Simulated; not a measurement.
# ZnO (zincite, P6_3mc): ε0 across the axis, mean against volume, fitted and tested on a withheld row

System: ZnO (zincite, P6_3mc), 2 O and 2 Zn in the cell. From the study “ZnO (zincite, P6_3mc): zone-centre modes under pressure”.

Method: DFT PBE, scalar-relativistic, plane waves, PAW; PAW set soft_1. Settings shared by all rows: cutoff 420 eV. Only the zone centre was solved, so an instability at another wavevector cannot show here.

Each row is one cell with its response, relaxed at fixed volume as far as symmetry leaves anything free; energies are extrapolated to zero smearing, and E0 is that at rest; the axis is the Cartesian z axis of the cell; shape and atoms are relaxed in each cell where symmetry leaves them free.

The table, with one value held back:

```tsv
volume (Å³/atom)	ε0 across the axis, mean
11.098	8.580
11.345	8.906
11.591	9.256
11.838	9.628
12.085	10.027
12.208	10.241
12.331	10.462
12.578	10.918
12.824	?
13.071	11.962
```

**Question.** Fit the rows given and predict the ε0 across the axis, mean at volume = 12.824 Å³/atom.

**Law.** No simple law fixes how ε0 follows the volume; over a few percent its logarithm is smooth, so a cubic in u = ln(V/12.208) is fitted. In symbols, ln ε0 = c0 + c1 u + c2 u² + c3 u³.

**Fit.** Least squares on 9 rows gives c0 = 2.32626, c1 = 2.07711, c2 = 2.65521 and c3 = 3.52027.

```tsv
volume (Å³/atom)	ln ε0	computed	fit	computed − fit
11.098	2.1494	8.580	8.5792	0.0008
11.345	2.1867	8.906	8.9072	-0.0012
11.591	2.2253	9.256	9.2552	0.0008
11.838	2.2647	9.628	9.6287	-0.0007
12.085	2.3053	10.027	10.0291	-0.0021
12.208	2.3264	10.241	10.2396	0.0014
12.331	2.3477	10.462	10.4579	0.0041
12.578	2.3904	10.918	10.9216	-0.0036
13.071	2.4817	11.962	11.9609	0.0011
```

At u = 0 the slope d ln ε0 / d ln V is 2.08, so ε0 rises as the cell expands.

**Prediction.** At volume = 12.824 Å³/atom, the fit gives ln ε0 = 2.4354, so the law predicts 11.4200. The computed value is 11.419, 0.0010 below the prediction (under 0.1 % of it). The row lies between fitted rows, so this is an interpolation.

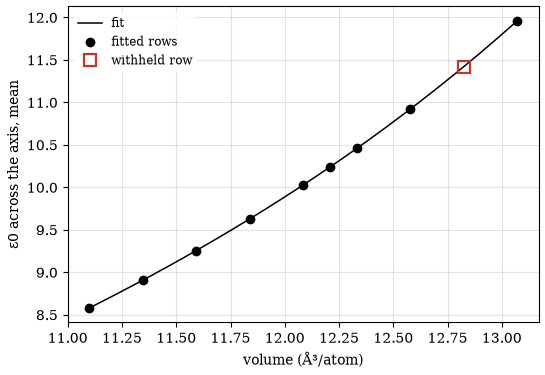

The rows, the fitted law and the withheld row.

Measured cost of this study's runs, whether or not they are used above (PBE, ZnO, 4 atoms, cutoff 420 eV), all on 4 threads of Arm Neoverse V2, shared host:

| run | k-mesh | runs | wall time |
| --- | --- | --- | --- |
| cell relaxation | 9×9×6 | 1 | 11 s |
| cell relaxation | 15×15×10 | 10 | 14 to 17 s each |
| DFPT phonons and Raman tensors | 15×15×10 | 1 | 13 min |
| DFPT phonons | 15×15×10 | 9 | 3.1 to 3.6 min each |

[Logs are printed without paths, hosts, clocks, repeated set-up lines and the standing remarks that a program may print on its own settings, such as how far it seeks lower states.]

[Hosts, paths, dates, database ids (printed as entryN), source tags and the programs' standing remarks are cut or masked in the printed files.]
